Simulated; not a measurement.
**H_i (bond centre, by Br) in KBr (Fm-3m): charge-transition levels and formation energies**

Wanted: the transition levels of a hydrogen interstitial in KBr (Fm-3m), from a cell of 54 host atoms with 1 H put in.

Method: place-levels on PBEsol runs: charge-transition levels and formation energies with image-charge correction and potential alignment at the atomic sites; PAW set soft_1.

### 1. The starting structure

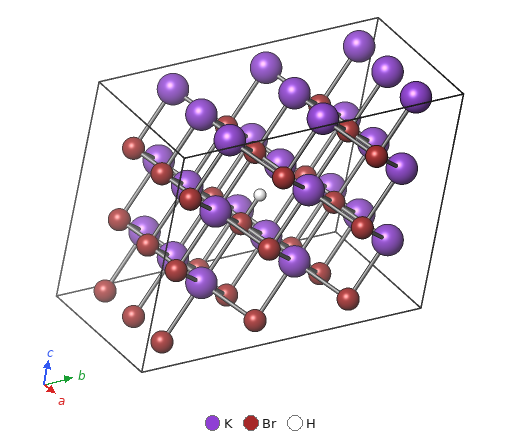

Start, viewed slightly off an axis; potassium purple, bromine red, hydrogen white.

The cell holds 55 atoms: 27 K, 27 Br and 1 H. Its edges and angles: a = 13.895 Å, b = 13.895 Å, c = 13.895 Å, α = 60.0°, β = 60.0°, γ = 60.0°. It derives from KBr (space group Fm-3m). Nearest the centre at fractional (0.419, 0.581, 0.581): H55 at 0.00 Å, Br28 at 1.59 Å, K35 at 1.68 Å, K51 at 3.64 Å, K47 at 3.64 Å, K29 at 3.64 Å, K33 at 3.64 Å, Br16 at 3.68 Å.

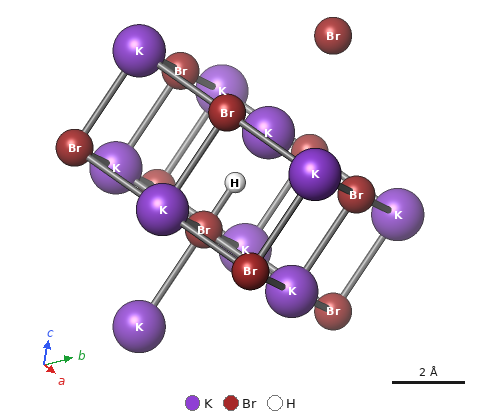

The atoms within 5 Å of the centre. Bonds to atoms that aren't drawn are left out.

The host's dielectric constants go in as inputs: 2.62 for the electrons alone, 5.31 with the ions, from a response run on this crystal (DFPT, PBEsol) at that run's own cell.

The cell's shortest repeat is 13.9 Å.

### 2. What was run first

A transition level is the Fermi level at which two charge states cost the same, so each charge needs its own total energy, at its own relaxed structure.

Each atom starts 0.05 Å or so off its site in a random direction: a symmetric start keeps its symmetry, and would miss off-centre moves and Jahn–Teller distortions. Forces are taken at one point at (¼, ¼, ¼). The cell holds 1 electron more than the neutral one, with a uniform background that keeps it neutral on the whole.

The sampling was tested on the host first: at the k-points planned (1x1x1 shifted 0.25 0.25 0.25) its energy lies 0.002 eV an atom from the dense-mesh value, under the bound of 0.02 eV set for this test; that bounds the host's error, not the defect's.

One state's input; the others differ in charge, spin, start and seed, and in occupations where the table says so.

Input file qm1.relax/input.yaml:

```yaml
crystal:
  lattice:
    - [0.0, 9.82489774, 9.82489774]
    - [9.82489774, 0.0, 9.82489774]
    - [9.82489774, 9.82489774, 0.0]
  atoms:
    - { symbol: K, position: [0.0, 0.0, 0.0] }
    - { symbol: Br, position: [0.16666667, 0.16666667, 0.16666667] }
[... 7 atom lines left out ...]
    - { symbol: Br, position: [0.16666667, 0.5, 0.5] }
[... 1 atom line left out ...]
    - { symbol: Br, position: [0.16666667, 0.5, 0.83333333] }
[... 3 atom lines left out ...]
    - { symbol: Br, position: [0.16666667, 0.83333333, 0.5] }
    - { symbol: K, position: [0.0, 0.66666667, 0.66666667] }
[... 3 atom lines left out ...]
    - { symbol: K, position: [0.33333333, 0.0, 0.33333333] }
[... 2 atom lines left out ...]
    - { symbol: Br, position: [0.5, 0.16666667, 0.83333333] }
    - { symbol: K, position: [0.33333333, 0.33333333, 0.0] }
[... 2 atom lines left out ...]
    - { symbol: Br, position: [0.5, 0.5, 0.5] }
    - { symbol: K, position: [0.33333333, 0.33333333, 0.66666667] }
    - { symbol: Br, position: [0.5, 0.5, 0.83333333] }
[... 1 atom line left out ...]
    - { symbol: Br, position: [0.5, 0.83333333, 0.16666667] }
    - { symbol: K, position: [0.33333333, 0.66666667, 0.33333333] }
    - { symbol: Br, position: [0.5, 0.83333333, 0.5] }
    - { symbol: K, position: [0.33333333, 0.66666667, 0.66666667] }
[... 9 atom lines left out ...]
    - { symbol: K, position: [0.66666667, 0.33333333, 0.33333333] }
    - { symbol: Br, position: [0.83333333, 0.5, 0.5] }
    - { symbol: K, position: [0.66666667, 0.33333333, 0.66666667] }
[... 3 atom lines left out ...]
    - { symbol: K, position: [0.66666667, 0.66666667, 0.33333333] }
[... 1 atom line left out ...]
    - { symbol: K, position: [0.66666667, 0.66666667, 0.66666667] }
[... 1 atom line left out ...]
    - { symbol: H, position: [0.419058, 0.580942, 0.580942] }
  host:
    repeats: [3, 3, 3]
    atoms:
      - { symbol: K, position: [0.0, 0.0, 0.0] }
      - { symbol: Br, position: [0.5, 0.5, 0.5] }
total_charge: -1
basis:
  ecutwfc: 420
  xc_grid: 2
hamiltonian:
  xc: pbesol
  pseudopotentials: { kind: paw, paw: { folder: soft_1 }, xc_functional: pbe }
kpoints:
  mp_grid: { grid: [1, 1, 1], shift: [0.25, 0.25, 0.25] }
scf:
  occupations: { method: fixed }
  max_iter: 100
output:
  forces: true
  charged_corrections:
    epsilon: 2.62
    static_epsilon: 5.31
    defect_position: [0.419058, 0.580942, 0.580942]
relax:
  f_tol: 0.02
  max_steps: 80
  random_displacement: { amplitude: 0.05, seed: 310 }
checkpoint:
  write: "../qm1.relax.run"
  compress: false
  write_wavefunctions: true
  write_every: 100000
```

Started as:

```console
dft run input.yaml --threads 8 --pin off --max-ram 15073MiB --backend cpu --events-out ev --progress --plain --runs-dir out
```

The relaxed structure is kept and the sampling changed to a 2×2×2 shifted mesh.

The run of this state that the levels use, under PBEsol:

Input file qm1.point/input.yaml:

```yaml
crystal:
  checkpoint: "../qm1.relax.run"
  host: checkpoint
total_charge: -1
basis:
  ecutwfc: 420
  xc_grid: 2
hamiltonian:
  xc: pbesol
  pseudopotentials: { kind: paw, paw: { folder: soft_1 }, xc_functional: pbe }
kpoints:
  mp_grid: { grid: [2, 2, 2], shift: [0.5, 0.5, 0.5] }
scf:
  occupations: { method: fermi_dirac, width: 0.01 }
  max_iter: 100
output:
  forces: true
  eigenvalues: true
  charged_corrections:
    epsilon: 2.62
    static_epsilon: 5.31
    defect_position: [0.419058, 0.580942, 0.580942]
  eigenstates: { localisation: true }
  populations: true
  band_densities: [{ bands: [v1, v1] }, { bands: [c1, c1] }]
  write_density: true
  write_potential: true
  volumetric_format: npy
checkpoint:
  read: "../qm1.relax.run"
  write: "../qm1.point.run"
  compress: false
  write_wavefunctions: false
  write_every: 100000
```

Relaxations under PBEsol at one point at (¼, ¼, ¼); times on 8 threads of Arm Neoverse V2, shared host:

```csv
charge,moment (μB),occupations,outcome,steps,largest displacement against the far atoms (Å),time
−1,0,fixed,converged,18,2.32,2.4 min
0,1,fixed,converged,19,2.33,5.8 min
+1,0,fixed,converged,16,1.63,2 min
```

Single points under PBEsol at a 2×2×2 shifted mesh; times on 8 threads of Arm Neoverse V2, shared host:

```csv
charge,moment (μB),occupations,outcome,time
−1,0,fermi-dirac,converged,71 s
0,1,fermi-dirac,converged,2.3 min
+1,0,fermi-dirac,converged,62 s
```

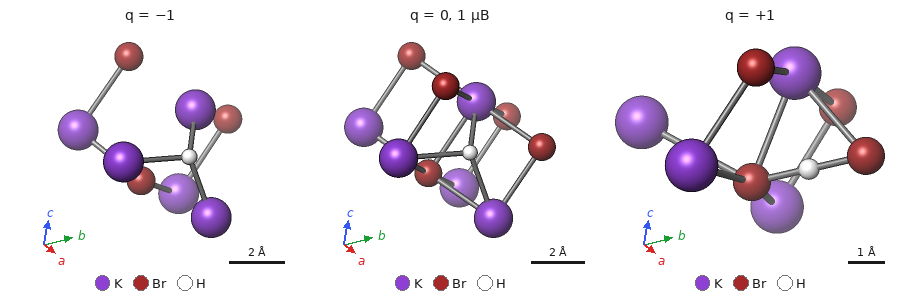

The structures near the centre after relaxation with PBEsol, by charge.

Distances (Å) from H55 to the nearest atoms after relaxation with PBEsol:

```csv
charge,moment (μB),1.,2.,3.,4.,5.,6.
−1,0,K 2.51,K 2.51,K 2.51,K 2.51,Br 3.20,Br 3.20
0,1,K 2.82,K 2.83,K 2.83,K 2.83,Br 2.86,Br 2.86
+1,0,Br 1.72,Br 1.72,K 2.78,K 2.78,Br 4.00,Br 4.00
```

### 3. Placing the levels, PBEsol

A charged cell interacts with its images and the background, and its potential has another zero than the host's. place-levels removes the first by a point-charge model, screened by the static dielectric constant since the ions have relaxed around the charge, and the second by comparing potentials at atoms far from the defect.

The host is a run of the defect-free crystal in the same cutoffs, grids and k-points, so that basis and sampling errors cancel in part in the differences. The host is run in a cell of 2 atoms on a matching mesh. Its band edges are searched through the zone by a band path, so the gap is smaller than, or equal to, that on the mesh. Chemical potentials are energies per atom of H (H2 molecule), run with the same functional and cutoff.

Input file levels.point.yaml:

```yaml
host:
  run: host.point.run
states: [qm1.point.run, q0_M1.point.run, qp1.point.run]
geometry_from:
  qm1.point.run: qm1.relax.run
  q0_M1.point.run: q0_M1.relax.run
  qp1.point.run: qp1.relax.run
chemical_potentials:
  H:
    energy: -15.609228
    dataset: "<sha256 of the dataset>"
epsilon: 2.62
static_epsilon: 5.31
vertical:
  - { from: qm1.point.run, to: qm1.point_neutral.run }
  - { from: qp1.point.run, to: qp1.point_neutral.run }
```

Started as:

```console
dft place-levels levels.point.yaml -- --threads 8 --pin off --max-ram 15073MiB
```

Numbers of over 12 decimals in the logs are rounded to 6 here.

Log:

```text
[... repeated set-up lines and file paths are left out, and long positions are rounded to six places ...]
(+1/0) 2.833 eV above the valence edge, 1.505 eV under the conduction edge; not on the lower envelope
(0/-1) 2.770 eV above the valence edge, 1.568 eV under the conduction edge; not on the lower envelope
(+1/-1) 2.802 eV above the valence edge, 1.536 eV under the conduction edge: charges between them are lowest nowhere
formation energy of charge +1: -0.660 eV with the Fermi level at the valence edge
formation energy of charge 0: +2.173 eV with the Fermi level at the valence edge
formation energy of charge -1: +4.943 eV with the Fermi level at the valence edge
vertical -1 to 0: no energy, since no alignment is typed
  the change from vertical[0].from (qm1.point.run) to vertical[0].to (qm1.point_neutral.run): by its potential at epsilon 2.62 it stands at 0.558 0.562 0.561, with an rms radius of about 1.7 Å (1.0 1.0 1.0 Å across the planes of the cell's vectors); [...]
vertical +1 to 0: no energy, since no alignment is typed
  the change from vertical[1].from (qp1.point.run) to vertical[1].to (qp1.point_neutral.run): by its potential at epsilon 2.62 it stands at 0.499 0.655 0.502, with an rms radius of about 5.0 Å (2.0 4.2 2.0 Å across the planes of the cell's vectors); [...]
  edges by pbesol, gap 4.338 eV; the host is sampled to repeats of 27.79 Å
  the defect's cells are sampled to repeats of 27.79 Å, like sampling
  charge +1: -114929.3478 eV with its correction of +0.319 eV, at epsilon 5.31, aligned at sites: +0.0027 eV, mean over 10 atomic sites at or beyond 6.95 Å from the defect at [0.4191, 0.5809, 0.5809], with +0.000540 for the charge's moments and without [...]
  charge 0: +0.000 eV for its dipole among its images, +0.000 omitted
  charge -1: -114921.4574 eV with its correction of +0.283 eV, at epsilon 5.31, aligned at sites: +0.0333 eV, mean over 10 atomic sites at or beyond 6.95 Å from the defect at [0.4191, 0.5809, 0.5809], with +0.000000 for the charge's moments and without [...]
  of states[2] (qp1.point.run): it parts from the run at its places by a charge that spreads by about 4.2 Å along one vector (2 Å or more is wide), by its potential at epsilon 2.62, taken for that of held ions (one typed too small widens it), where the cell [...]
  of states[1] (q0_M1.point.run): its alignment with the host at atomic sites is doubtful: the cell is too small to show whether the defect's potential has decayed: take a larger one; stability_check_not_made
  of states[0] (qm1.point.run): its alignment with the host at atomic sites is doubtful: the cell is too small to show whether the defect's potential has decayed: take a larger one; [...]
  of vertical[0].from (qm1.point.run): its displacements don't fall off away from the defect: farther atoms stand 0.037 Å off the host's places. [...]
  of vertical[0].to (qm1.point_neutral.run): its displacements don't fall off away from the defect: farther atoms stand 0.037 Å off the host's places. [...]
  of vertical[1].from (qp1.point.run): it parts from the run at its places by a charge that spreads by about 4.2 Å along one vector (2 Å or more is wide), by its potential at epsilon 2.62, taken for that of held ions (one typed too small widens it), where the [...]
  of vertical[1].to (qp1.point_neutral.run): its moments are held at its close (magnetization.spin_locking), by a field of 0.106 eV a Bohr magneton, and its energy and levels are of the state that this holds: a run that lets them go can end lower
```

Elapsed: 0.26 s, on 8 threads of Arm Neoverse V2, shared host.

Levels between the charges placed, in eV above the valence top:

```csv
,gap (eV),(+1/0),(0/−1)
PBEsol,4.34,2.83,2.77
```

Corrections by state:

```csv
charge,moment (μB),image terms and alignment (eV),band filling (eV),ε used,"over the lowest of its charge, as the program ranks them, band filling apart (eV)"
+1,0.0,0.319,-,5.31,0.000
0,1.0,0.000,-,-,0.000
−1,0.0,0.283,-,5.31,0.000
```

The charged structures listed were also run neutral, and place-levels reads from each pair, by the potential or the spins, how wide the charge is by which they differ; that can be the carrier of either run.

```csv
charge,rms radius (Å),spread where it is widest against the cell (Å),wide from (Å),reading
+1,5.0,4.16,1.96,wide
−1,1.7,0.96,1.96,narrow
```

The neutral runs of these pairs need not share the spin of the lowest neutral state, and very wide values only mean spread over the cell.

From the program's caveats on the states, each cut to its opening words:

- charge +1: it parts from the run at its places by a charge that spreads by about 4.2 Å along one vector (2 Å or more is wide), by its potential at epsilon 2.62, taken for [...]
- charge +1, 0 (1 μB), −1: its alignment with the host at atomic sites is doubtful: the cell is too small to show whether the defect's potential has decayed: take a larger one
- charge +1: the far atoms show a dipole or second moment of the defect's charge, for which the correction takes or leaves out 0.126 eV: further moments aren't read, and [...]
- charge 0 (1 μB): flagged: stability check not made
- charge −1: its displacements don't fall off away from the defect: farther atoms stand 0.037 Å off the host's places

The host's formation energy from the elements is -1.741 eV per atom; it sets how far the chemical potentials can move.

Limit set by the element alone; other compounds of these elements are not counted. Chemical potentials from the elements' reference states: Br 0.00 eV, K -3.48 eV, H 0.00 eV. Formation energy by charge state (Br-rich; gap 4.34 eV):

```csv
charge,at valence top (eV),at conduction bottom (eV),correction included (eV)
+1,-0.66,3.68,0.32
0,2.17,2.17,0.00
−1,4.94,0.61,0.28
```

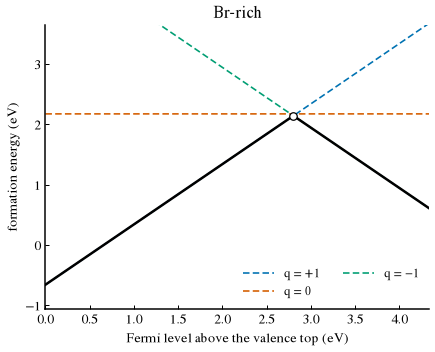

Formation energy against Fermi level; the thick line follows the lowest charge state and circles mark the transition levels.

Limit set by the element alone; other compounds of these elements are not counted. Chemical potentials from the elements' reference states: K 0.00 eV, Br -3.48 eV, H 0.00 eV. Formation energies (K-rich), with the Fermi level at the valence top and at the conduction bottom (gap 4.34 eV):

```csv
charge,at valence top (eV),at conduction bottom (eV),correction included (eV)
+1,-0.66,3.68,0.32
0,2.17,2.17,0.00
−1,4.94,0.61,0.28
```

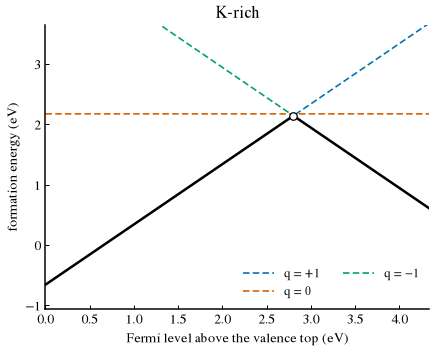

Formation energy against Fermi level; the thick line follows the lowest charge state and circles mark the transition levels.

### 4. The same at the relaxations' own k-points

The relaxations' own energies give the levels at their sampling, for comparison.

Input file levels.relax_mesh.yaml:

```yaml
host:
  run: host.relax.run
states: [qm1.relax.run, q0_M1.relax.run, qp1.relax.run]
chemical_potentials:
  H:
    energy: -15.609228
    dataset: "<sha256 of the dataset>"
```

Started as:

```console
dft place-levels levels.relax_mesh.yaml -- --threads 8 --pin off --max-ram 15073MiB
```

Log:

```text
[...]
formation energy of charge +1: -0.663 eV with the Fermi level at the valence edge
formation energy of charge 0: +2.171 eV with the Fermi level at the valence edge
formation energy of charge -1: +4.920 eV with the Fermi level at the valence edge
  edges by pbesol, gap 4.336 eV; the host is sampled to repeats of 13.89 Å
[... the lines on each state left out ...]
```

The job ended after 0.08 s (8 threads).

Levels between neighbouring charges, in eV above the valence top:

```csv
,gap (eV),(+1/0),(0/−1)
"one point at (¼, ¼, ¼)",4.34,2.83,2.75
a 2×2×2 shifted mesh,4.34,2.83,2.77
```

Going from one point at (¼, ¼, ¼) to a 2×2×2 shifted mesh moves the levels that carry no band-filling term by up to 0.02 eV and formation energies against the elements by up to 0.02 eV.

### 5. What a wrong or other choice does

The levels are placed again with one choice changed, to see how much they rest on it.

levels.try0.yaml is levels.point.yaml with these lines changed:

```diff
-epsilon: 2.62
-static_epsilon: 5.31
+epsilon: 3.48
+static_epsilon: 7.06
```

Started as:

```console
dft place-levels levels.try0.yaml -- --threads 8 --pin off --max-ram 15073MiB
```

Log:

```text
[...]
formation energy of charge +1: -0.711 eV with the Fermi level at the valence edge
formation energy of charge 0: +2.173 eV with the Fermi level at the valence edge
formation energy of charge -1: +4.892 eV with the Fermi level at the valence edge
vertical -1 to 0: no energy, since no alignment is typed
vertical +1 to 0: no energy, since no alignment is typed
  edges by pbesol, gap 4.338 eV; the host is sampled to repeats of 27.79 Å
[... the lines on each state left out ...]
```

Elapsed: 0.25 s, on 8 threads of Arm Neoverse V2, shared host.

The change: dielectric constants a third too high.

Levels in eV above the valence top; the changed ones are not the defect's:

```csv
,gap (eV),(+1/0),(0/−1)
changed,4.34,2.88,2.72
as set up,4.34,2.83,2.77
```

The largest shift is 0.05 eV.

### 6. Summary of results

```yaml
gap_of_the_host: 4.34 eV (PBEsol)
level_plus_1_over_0: 2.83 eV above the valence top, not a change between lowest states
level_0_minus_1: 2.77 eV above the valence top, not a change between lowest states
level_plus_1_minus_1: 2.80 eV above the valence top
lowest_of_the_charges_placed_just_above_the_valence_top_0p02_ev: +1
lowest_of_the_charges_placed_just_below_the_conduction_bottom_0p02_ev: −1
lowest_formation_energy_at_mid_gap_of_the_charges_run_br_rich: 1.51 eV
lowest_formation_energy_at_mid_gap_of_the_charges_run_k_rich: 1.51 eV
```

What this shows: Of the charges placed (−1, 0 and +1), the lowest changes at 2.80 eV (+1/−1) above the valence top, in a gap of 4.34 eV. (+1/−1) passes over charge 0, which lies 0.03 eV above the two there; a lower structure or spin state of it, if missed, would change that. Charges above +1 and below −1 were not placed, so these runs say nothing of levels that involve them. States placed: +1 at 0 μB; 0 at 1 μB; −1 at 0 μB. Other spin states or structures, where not listed, weren't placed. At charge −1, 0 and +1 the atom put in ends up to 2.3 Å from its starting place, so the name tells the start alone and the levels can join different sites. H is taken at its element; compounds, which aren't counted here, bound the chemical potentials and would shift these formation energies. Going from one point at (¼, ¼, ¼) to a 2×2×2 shifted mesh moves the levels that carry no band-filling term by up to 0.02 eV and formation energies against the elements by up to 0.02 eV. The program doubts the alignment of potentials for at least one state, a sign that the cell is small. Keep in mind: PBEsol makes the gap too small and tends to spread out bound carriers.

[Logs are printed without paths, hosts, clocks, repeated set-up lines and the standing remarks that a program may print on its own settings, such as how far it seeks lower states.]

[Hosts, paths, dates, database ids (printed as entryN), source tags and the programs' standing remarks are cut or masked in the printed files.]

[Where a table of states has a column of steps, it counts the stored structures, which are thinned; the runs took as many ionic steps or more.]

[A defect's name tells the site on which it was built; relaxed atoms can leave that site.]

[For some hosts the program warned that the k-mesh of the response run may be too coarse for force constants and the static dielectric constant; such warnings are not shown here.]
